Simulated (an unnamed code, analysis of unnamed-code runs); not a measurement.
# The vacancy V_H in MgH2 (P4_2/mnm) at charge 0

How does the lattice of MgH2 (P4_2/mnm) respond to V_H at charge 0, and which states lie at the filling edge? The model is a cell of 72 host atoms with 1 H taken out.

Method: plane-wave PAW DFT, PBE; relaxation and single points of a defect supercell, in the unnamed code.

## Step 1: Set-up

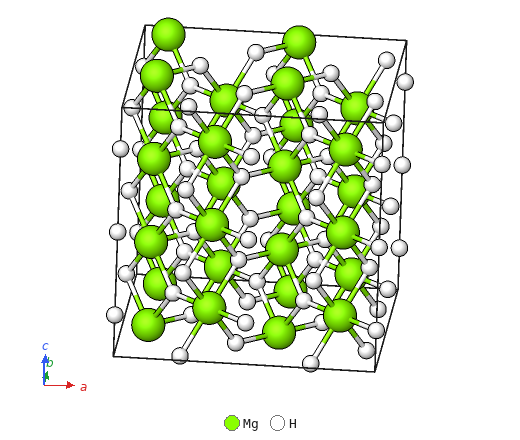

The cell as given, slightly off an axis (magnesium green, hydrogen white). Bonds to atoms that aren't drawn are left out. Some periodic images of atoms are drawn too.

The cell holds 71 atoms: 24 Mg and 47 H. Cell: a = 9.032 Å, b = 9.032 Å, c = 9.039 Å, α = 90.0°, β = 90.0°, γ = 90.0°. It derives from MgH2 (space group P4_2/mnm). Nearest the centre at fractional (0.402, 0.598, 0.500): Mg25 at 1.94 Å, Mg67 at 1.96 Å, Mg61 at 1.96 Å, H47 at 2.50 Å, H70 at 2.76 Å, H64 at 2.76 Å, H9 at 2.76 Å, H15 at 2.76 Å.

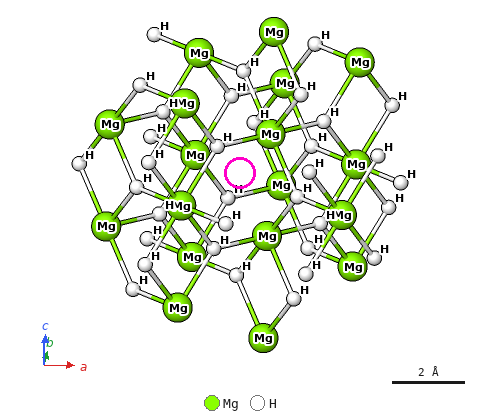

The atoms within 5 Å of the centre. A ring marks the centre wherever it is empty.

Structure file:

```xyz
71
Lattice="9.0325 0.0000 0.0000 0.0000 9.0325 0.0000 0.0000 0.0000 9.0391" Properties=species:S:1:pos:R:3 pbc="T T T"
Mg    2.2581    2.2581    1.5065
Mg    0.0000    0.0000    0.0000
H     3.1418    3.1418    0.0000
H     3.6326    0.8836    1.5065
H     1.3745    1.3745    0.0000
H     0.8836    3.6326    1.5065
Mg    2.2581    2.2581    4.5196
Mg    0.0000    0.0000    3.0130
H     3.1418    3.1418    3.0130
H     3.6326    0.8836    4.5196
H     1.3745    1.3745    3.0130
H     0.8836    3.6326    4.5196
Mg    2.2581    2.2581    7.5326
Mg    0.0000    0.0000    6.0261
H     3.1418    3.1418    6.0261
H     3.6326    0.8836    7.5326
H     1.3745    1.3745    6.0261
H     0.8836    3.6326    7.5326
Mg    2.2581    6.7744    1.5065
Mg    0.0000    4.5162    0.0000
H     3.1418    7.6580    0.0000
H     3.6326    5.3999    1.5065
H     1.3745    5.8907    0.0000
H     0.8836    8.1489    1.5065
Mg    2.2581    6.7744    4.5196
Mg    0.0000    4.5162    3.0130
H     3.1418    7.6580    3.0130
H     1.3745    5.8907    3.0130
H     0.8836    8.1489    4.5196
Mg    2.2581    6.7744    7.5326
Mg    0.0000    4.5162    6.0261
H     3.1418    7.6580    6.0261
H     3.6326    5.3999    7.5326
H     1.3745    5.8907    6.0261
H     0.8836    8.1489    7.5326
Mg    6.7744    2.2581    1.5065
Mg    4.5162    0.0000    0.0000
H     7.6580    3.1418    0.0000
H     8.1489    0.8836    1.5065
H     5.8907    1.3745    0.0000
H     5.3999    3.6326    1.5065
Mg    6.7744    2.2581    4.5196
Mg    4.5162    0.0000    3.0130
H     7.6580    3.1418    3.0130
H     8.1489    0.8836    4.5196
H     5.8907    1.3745    3.0130
H     5.3999    3.6326    4.5196
Mg    6.7744    2.2581    7.5326
Mg    4.5162    0.0000    6.0261
H     7.6580    3.1418    6.0261
H     8.1489    0.8836    7.5326
H     5.8907    1.3745    6.0261
H     5.3999    3.6326    7.5326
Mg    6.7744    6.7744    1.5065
Mg    4.5162    4.5162    0.0000
H     7.6580    7.6580    0.0000
H     8.1489    5.3999    1.5065
H     5.8907    5.8907    0.0000
H     5.3999    8.1489    1.5065
Mg    6.7744    6.7744    4.5196
Mg    4.5162    4.5162    3.0130
H     7.6580    7.6580    3.0130
H     8.1489    5.3999    4.5196
H     5.8907    5.8907    3.0130
H     5.3999    8.1489    4.5196
Mg    6.7744    6.7744    7.5326
Mg    4.5162    4.5162    6.0261
H     7.6580    7.6580    6.0261
H     8.1489    5.3999    7.5326
H     5.8907    5.8907    6.0261
H     5.3999    8.1489    7.5326
```

Known beforehand: the electronic dielectric constant, (4.16, 4.16, 4.21), and the static one, (11.89, 11.89, 8.50), from a response run on this crystal (DFPT, PBEsol) at that run's own cell.

The cell's shortest repeat is 9.0 Å.

The total moment is held at 1 μB.

## Step 2: Geometry, PBE

Random displacements of about 0.05 Å break the site symmetry at the start, so that the relaxation can reach a distorted minimum if there is one. Forces are taken at the zone centre alone. The electron count is odd, so at least one spin is unpaired; this run locks the moment at 1 μB.

q0_M1.relax_smeared/input.yaml reads:

```yaml
crystal:
  lattice:
    - [4.51624632, 0.0, 0.0]
    - [0.0, 4.51624632, 0.0]
    - [0.0, 0.0, 3.01304723]
  atoms:
    - { symbol: Mg, position: [0.5, 0.5, 0.5] }
    - { symbol: Mg, position: [0.0, 0.0, 0.0] }
    - { symbol: H, position: [0.69565655, 0.69565655, 0.0] }
    - { symbol: H, position: [0.80434345, 0.19565655, 0.5] }
    - { symbol: H, position: [0.30434345, 0.30434345, 0.0] }
    - { symbol: H, position: [0.19565655, 0.80434345, 0.5] }
  supercell: [2, 2, 3]
  defects: [{ vacancy: 27 }]
basis:
  ecutwfc: 420
  xc_grid: 2
hamiltonian:
  xc: pbe
kpoints:
  mp_grid: { grid: [1, 1, 1] }
magnetization:
  spin_polarized: true
  initial_magnetization: 1
  spin_locking: { lock_magnetization: hard }
scf:
  occupations: { method: fermi_dirac, width: 0.01 }
  max_iter: 60
output:
  forces: true
  charged_corrections: { epsilon: [4.16, 4.16, 4.21], static_epsilon: [11.89, 11.89, 8.5] }
relax:
  f_tol: 0.01
  max_steps: 80
  random_displacement: { amplitude: 0.05, seed: 8 }
checkpoint:
  write: "../q0_M1.relax_smeared.run"
  compress: false
  write_wavefunctions: true
  write_every: 100000
```

The run is started by

```
dft run input.yaml --threads 4 --pin off --max-ram 7536MiB --backend cpu --events-out ev --progress --plain --runs-dir out
```

Numbers of over 12 decimals in the logs are rounded to 6 here.

The log of the run:

```text
[... repeated set-up lines and file paths are left out, and long positions are rounded to six places ...]
Engine: dft, x86_64-unknown-linux-gnu
Pseudopotentials: kind: paw
Pseudopotential: Mg, paw, valence charge 10, recommended cutoff 420 eV (normal), Mg.paw
Pseudopotential: H, paw, valence charge 1, recommended cutoff 420 eV (normal), H.paw
Functional definition: PBE
  parameter kappa = 0.804
  parameter beta = 0.066725
  exchange = pbe_x(kappa = kappa, mu = beta*pi^2/3)
  correlation = pbe_c(beta = beta)
Crystal: 71 atoms, lattice volume = 737.467 Å³
Basis set: ecut = 420 eV, 14371 PW (Γ), exchange–correlation on 128×128×128 points (8 copies of the dense FFT grid, shifted against one another)
Bands: 215, of which v1, the nominal top of the filled ones, is band 144 counted from 1 (143 counted from 0)
Symmetry: 1 space group operations
k-points: 1
Non-local potential: Mg, projectors of the file, l = 0: 3, l = 1: 2, l = 2: 1
Non-local potential: H, projectors of the file, l = 0: 2, l = 1: 1
PAW form: soft (Blöchl's): semilocal exchange-correlation on the pseudo side does not see the compensation charge
PAW one-centre angular grid: Mg, 110 points (default); XC on 64 Gauss nodes
PAW one-centre angular grid: H, 110 points (default); XC on 64 Gauss nodes
Initial density: superposition of atomic densities (chi_scale 0.1, normalization cell, long waves kept (reshape's long-wave potential 0.02 eV rms))
Starting moments: Σ|m| = 1 μB on 71 of 71 sites
Initial wavefunctions: pseudopotential atomic-orbital guess
Functional: x = pbe(κ = 0.804, μ = 0.219515), c = pbe(β = 0.066725)
SCF iter   1: F=—  HF=-46943.287370 eV  |F-HF|=—  |Δ(HF+E_count)|=         —  Δρ=4.19e-2 (↑4.17e-2 ↓4.19e-2)  dr2=4.62e1  dr2_m=4.72e-2  M=1.000 μB ∫|m|=1.025 μB  β_m=0.30  ethr=3.10e-3  ⟨swp⟩=6.0  Hψ=1922  notcnv=0  defer=30
preconditioner: auto → Resta (q_TF=auto, 2.331 Å⁻¹)  ε∞=2.6  [insulator: Δε(μ)=1.294 eV  Ē_g=10.482 eV  σ=0.010 eV  W_gap=1.00  n_scr=170 (ndim 8)  ℏωp=13.3 eV  f_vac=0.000  D(μ)=0.00/eV (n_scr^D=0)  ε∞_Penn≈2.6]
spin=Collinear: Resta preconditioning applied to the charge; magnetization (m = ρ↑ − ρ↓) channel mixes plain (no charge-response kernel on spin).
SCF iter   2: F=—  HF=-46934.820905 eV  |F-HF|=—  |Δ(HF+E_count)|=    8.47e0  Δρ=2.85e-2 (↑2.82e-2 ↓2.85e-2)  dr2=2.23e1  dr2_m=2.84e-2  M=1.000 μB ∫|m|=1.029 μB  β_m=0.64  ethr=3.10e-3  ⟨swp⟩=2.0  Hψ=547  notcnv=0  defer=129
SCF iter   3: F=—  HF=-46927.473137 eV  |F-HF|=—  |Δ(HF+E_count)|=    7.35e0  Δρ=2.86e-3 (↑2.86e-3 ↓2.78e-3)  dr2=1.02e-1  dr2_m=6.31e-4  M=1.000 μB ∫|m|=1.059 μB  β_m=0.76  ethr=3.10e-3  ⟨swp⟩=4.0  Hψ=511  notcnv=0  defer=129
SCF iter   4: F=—  HF=-46927.573442 eV  |F-HF|=—  |Δ(HF+E_count)|=   1.00e-1  Δρ=6.75e-4 (↑6.75e-4 ↓6.61e-4)  dr2=7.76e-3  dr2_m=2.13e-5  M=1.000 μB ∫|m|=1.064 μB  β_m=0.84  ethr=3.56e-5  ⟨swp⟩=3.5  Hψ=619  notcnv=0  defer=126
SCF iter   5: F=—  HF=-46927.583839 eV  |F-HF|=—  |Δ(HF+E_count)|=   1.04e-2  Δρ=7.23e-5 (↑6.78e-5 ↓7.23e-5)  dr2=1.75e-4  dr2_m=1.19e-6  M=1.000 μB ∫|m|=1.066 μB  β_m=0.90  ethr=2.70e-6  ⟨swp⟩=4.0  Hψ=586  notcnv=0  defer=126
SCF iter   6: F=—  HF=-46927.584539 eV  |F-HF|=—  |Δ(HF+E_count)|=   6.99e-4  Δρ=2.34e-5 (↑2.34e-5 ↓2.29e-5)  dr2=2.14e-5  dr2_m=1.23e-7  M=1.000 μB ∫|m|=1.066 μB  β_m=0.95  ethr=6.09e-8  ⟨swp⟩=2.0  Hψ=626  notcnv=0  defer=126
SCF iter   7: F=-46927.584561 eV  HF=-46927.584561 eV  |F-HF|=1.42e-8  |Δ(HF+E_count)|=   2.21e-5  Δρ=4.77e-6 (↑4.77e-6 ↓4.41e-6)  dr2=6.68e-7  dr2_m=2.22e-9  M=1.000 μB ∫|m|=1.066 μB  ethr=8.71e-10  ⟨swp⟩=2.0  Hψ=1278  notcnv=0
SCF 1 converged in 7 iterations: F = -46927.584561 eV  dr2 = 6.68e-7
  greatest PAW one-centre occupation: 1.000 electrons in one spin orbital (limit 2), on the Mg atom at site 60 (counted from 0), in its partial waves of l = 0
relax step   1: F+E_penalty+E_count = -46927.58456063 eV  Δ(F+E_penalty+E_count) = +0.000e0 eV  max|allowed force component| = 4.460e-1 eV/Å  Δτ_max = 0.0000 Å  (7 SCF iters, dr2 threshold 2.50e-6 eV, accepted)
[... the SCF cycles and remarks between the steps are left out from here to the last step ...]
relax step   2: F+E_penalty+E_count = -46927.67659869 eV  Δ(F+E_penalty+E_count) = -9.204e-2 eV  max|allowed force component| = 4.113e-1 eV/Å  Δτ_max = 0.1358 Å  (5 SCF iters, dr2 threshold 1.24e-5 eV, accepted)
relax step   3: F+E_penalty+E_count = -46927.94575109 eV  Δ(F+E_penalty+E_count) = -2.692e-1 eV  max|allowed force component| = 1.801e-2 eV/Å  Δτ_max = 0.0907 Å  (5 SCF iters, dr2 threshold 1.06e-5 eV, accepted)
relax step   4: F+E_penalty+E_count = -46927.94575147 eV  Δ(F+E_penalty+E_count) = -3.743e-7 eV  max|allowed force component| = 1.799e-2 eV/Å  Δτ_max = 0.0000 Å  (3 SCF iters, accepted)
SCF iter   1: F=—  HF=-46927.946517 eV  |F-HF|=—  |Δ(HF+E_count)|=         —  Δρ=2.55e-4 (↑2.55e-4 ↓2.52e-4)  dr2=1.41e-3  dr2_m=2.08e-6  M=1.000 μB ∫|m|=1.066 μB  β_m=0.30  ethr=6.72e-6  ⟨swp⟩=6.0  Hψ=1025  notcnv=0  defer=127
SCF iter   2: F=—  HF=-46927.946367 eV  |F-HF|=—  |Δ(HF+E_count)|=   1.50e-4  Δρ=1.81e-4 (↑1.81e-4 ↓1.80e-4)  dr2=7.25e-4  dr2_m=1.15e-6  M=1.000 μB ∫|m|=1.066 μB  β_m=0.65  ethr=4.90e-7  ⟨swp⟩=1.0  Hψ=496  notcnv=0  defer=127
SCF iter   3: F=—  HF=-46927.946237 eV  |F-HF|=—  |Δ(HF+E_count)|=   1.29e-4  Δρ=1.04e-5 (↑1.04e-5 ↓1.03e-5)  dr2=3.38e-6  dr2_m=1.75e-8  M=1.000 μB ∫|m|=1.066 μB  β_m=0.82  ethr=2.53e-7  ⟨swp⟩=2.0  Hψ=525  notcnv=0  defer=127
SCF iter   4: F=—  HF=-46927.946663 eV  |F-HF|=—  |Δ(HF+E_count)|=   4.25e-4  Δρ=2.68e-6 (↑2.60e-6 ↓2.68e-6)  dr2=2.56e-7  dr2_m=9.49e-10  M=1.000 μB ∫|m|=1.066 μB  β_m=0.91  ethr=1.18e-9  ⟨swp⟩=2.0  Hψ=539  notcnv=0  defer=127
SCF iter   5: F=-46927.946663 eV  HF=-46927.946663 eV  |F-HF|=6.02e-9  |Δ(HF+E_count)|=   1.36e-7  Δρ=4.66e-7 (↑4.66e-7 ↓4.62e-7)  dr2=5.79e-9  dr2_m=3.77e-11  M=1.000 μB ∫|m|=1.066 μB  ethr=3.48e-11  ⟨swp⟩=3.0  Hψ=1012  notcnv=0
SCF 5 converged in 5 iterations: F = -46927.946663 eV  dr2 = 5.79e-9
relax step   5: F+E_penalty+E_count = -46927.94666270 eV  Δ(F+E_penalty+E_count) = -9.112e-4 eV  max|allowed force component| = 1.385e-3 eV/Å  Δτ_max = 0.0083 Å  (5 SCF iters, accepted)
NSCF: frozen V_eff on 1 k-points
the band table was solved once a step of the walk had ended and its energy, with any forces and stress, was formed, with the checks that follow a solve (1952 applications of the Hamiltonian). They found nothing against the state; [...]
SCF converged after 5 iterations
Magnetization: 1.0000 μB (144.0000 up, 143.0000 down)
Absolute magnetization: 1.0653 μB (∫|ρ↑−ρ↓|, with the PAW one-centre terms)
Spin contamination: 0.0022 ħ² per cell (⟨S²⟩ above its minimum at these occupations)
Per-site moments (μB) at R_I (Å): [(0.000933469, 0.802288), (0.000395402, 0.801366), (0.00205979, 0.804341), [... 68 left out ...]
Free energy (F): -46927.946663 eV
Harris-Foulkes:  -46927.946663 eV  (|F-HF|=6.02e-9)
Internal energy: -46927.946663 eV  (E = F + TS)
E sigma→0 (E₀):  -46927.946663 eV
Fermi energy:    4.749531 (↑ 5.337550, ↓ 3.395321) eV
--- Per-component energies (eV) ---
  E_band       = -9029.788762
  E_kinetic    = 2485.109418
  E_local      = -41458.332642  (includes V_loc(G=0)·N_el)
  E_nonlocal   = 2350.156154
  E_hartree    = 14876.180376
  E_xc         = -1132.109328
  E_vxc        = -1461.014086  (∫ρ·V_xc dr)
  E_paw        = -7039.537812  (= ΣΔE_a)
  E_vpaw       = -698.006268  (= ΣTr[D̂ρ^β])
  E_aug_tail   = -0.062196  (compensation charges beyond the density's cutoff)
  E_ewald      = -17009.350632
  E_smearing   = -0.000000  (= −TS)
  E_closure    = -0.000000  (closes the sum)
  Σ components = -46927.946663   (vs F -46927.946663, Δ=0.00e0)
--- Forces (eV/Å), atoms counted from 1 ---
  atom   1  Mg    -0.00043177     0.00005354     0.00021380
  atom   2  Mg     0.00087812    -0.00095051    -0.00027778
  [... 6 atoms left out ...]
  atom   9  H      0.00031326    -0.00007767    -0.00030159
  [... 5 atoms left out ...]
  atom  15  H     -0.00051547     0.00012188    -0.00033845
  [... 9 atoms left out ...]
  atom  25  Mg     0.00031290    -0.00081962    -0.00002664
  [... 2 atoms left out ...]
  atom  28  H      0.00006866    -0.00025673    -0.00011969
  [... 5 atoms left out ...]
  atom  34  H     -0.00025894    -0.00021600     0.00040549
  [... 12 atoms left out ...]
  atom  47  H     -0.00138518     0.00052935    -0.00004923
  [... 13 atoms left out ...]
  atom  61  Mg    -0.00019955     0.00002862    -0.00067365
  [... 2 atoms left out ...]
  atom  64  H     -0.00000093     0.00019374    -0.00033372
  [... 2 atoms left out ...]
  atom  67  Mg    -0.00079523     0.00064661     0.00077102
  [... 2 atoms left out ...]
  atom  70  H      0.00043796     0.00048242    -0.00025209
  [... 1 atom left out ...]
  max |Σ_I F_I| component: 3.75e-5 eV/Å
--- Band table (eV) ---
  k-point 0 ↑: bands = ["-71.8877", "-71.8532", "-71.8521", "-71.8107", [... 207 left out ...] "13.5365", "13.5398", "13.6537", "13.8399"]
  k-point 0 ↓: bands = ["-71.8680", "-71.8327", "-71.8317", "-71.8075", [... 207 left out ...] "13.5598", "13.5875", "13.7012", "13.8664"]
--- Relaxed structure (5 steps of the walk, 5 accepted, 0 SCFs on fresh bases) ---
  F+E_penalty+E_count = -46927.94666270 eV   max|allowed force component| = 1.385e-3 eV/Å
  atoms:
    - { symbol: Mg, position: [0.248888, 0.249756, 0.166277] }
    - { symbol: Mg, position: [-0.000144, -0.000265, -0.000274] }
    [... 6 atoms left out ...]
    - { symbol: H, position: [0.346138, 0.348824, 0.332607] }
    [... 5 atoms left out ...]
    - { symbol: H, position: [0.346204, 0.348779, 0.666842] }
    [... 9 atoms left out ...]
    - { symbol: Mg, position: [0.249228, 0.750414, 0.499711] }
    [... 2 atoms left out ...]
    - { symbol: H, position: [0.152519, 0.651716, 0.333487] }
    [... 5 atoms left out ...]
    - { symbol: H, position: [0.152541, 0.651693, 0.665910] }
    [... 12 atoms left out ...]
    - { symbol: H, position: [0.595622, 0.404092, 0.499697] }
    [... 13 atoms left out ...]
    - { symbol: Mg, position: [0.499835, 0.499789, 0.331242] }
    [... 2 atoms left out ...]
    - { symbol: H, position: [0.650802, 0.653463, 0.332614] }
    [... 2 atoms left out ...]
    - { symbol: Mg, position: [0.499886, 0.499741, 0.668188] }
    [... 2 atoms left out ...]
    - { symbol: H, position: [0.650806, 0.653449, 0.666846] }
    [... 1 atom left out ...]
```

Wall time 22 s (4 threads of Intel Xeon Platinum 8375C at 2.90GHz (Ice Lake), shared host); peak memory 1.4 GiB.

Relaxation path:

```csv
step,energy less that of the first step (eV),largest force component (eV/Å)
1,0.0000,0.4460
2,-0.0920,0.4113
3,-0.3612,0.0180
4,-0.3612,0.0180
5,-0.3621,0.0014
```

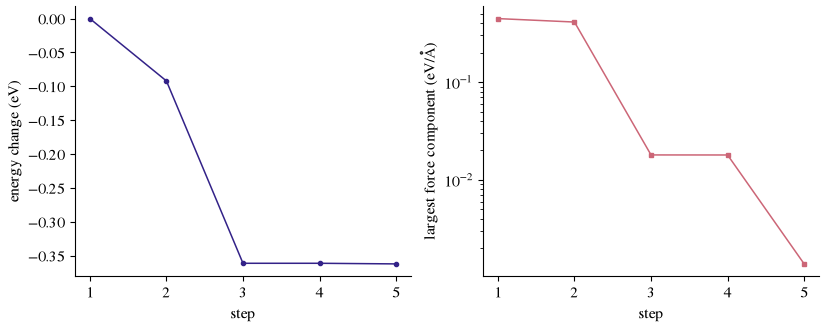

Energy and largest force along the relaxation.

The atoms that moved most (Å, from the sites as typed, ahead of the random displacement, the mean shift of all atoms taken out):

```csv
atom,dx,dy,dz,length
H47,-0.014,0.015,0.000,0.021
Mg67,0.005,-0.005,0.016,0.018
Mg61,0.004,-0.004,-0.016,0.017
H65,0.005,0.016,0.000,0.016
H12,-0.015,-0.005,0.000,0.016
Mg7,0.000,0.013,0.000,0.013
Mg60,-0.013,0.001,0.000,0.013
H9,-0.010,0.007,-0.004,0.012
```

The largest force component ends at 0.0014 eV/Å, within the tolerance of 0.01 eV/Å. The energy fell by 0.36 eV, counted from the randomly displaced start.

Neighbours of the ideal centre at the end:

```csv
atom,distance (Å)
Mg25,1.951
Mg67,1.969
Mg61,1.972
H47,2.473
H32,2.749
H34,2.751
H70,2.751
H27,2.752
H64,2.754
H28,2.755
H15,2.755
H9,2.758
```

(Continued in part 2 of 2.)

[Logs are printed without paths, hosts, clocks, repeated set-up lines and the standing remarks that a program may print on its own settings, such as how far it seeks lower states.]

[Hosts, paths, dates, database ids (printed as entryN), source tags and the programs' standing remarks are cut or masked in the printed files.]

[A defect's name tells the site on which it was built; relaxed atoms can leave that site.]

[For some hosts the program warned that the k-mesh of the response run may be too coarse for force constants and the static dielectric constant; such warnings are not shown here.]
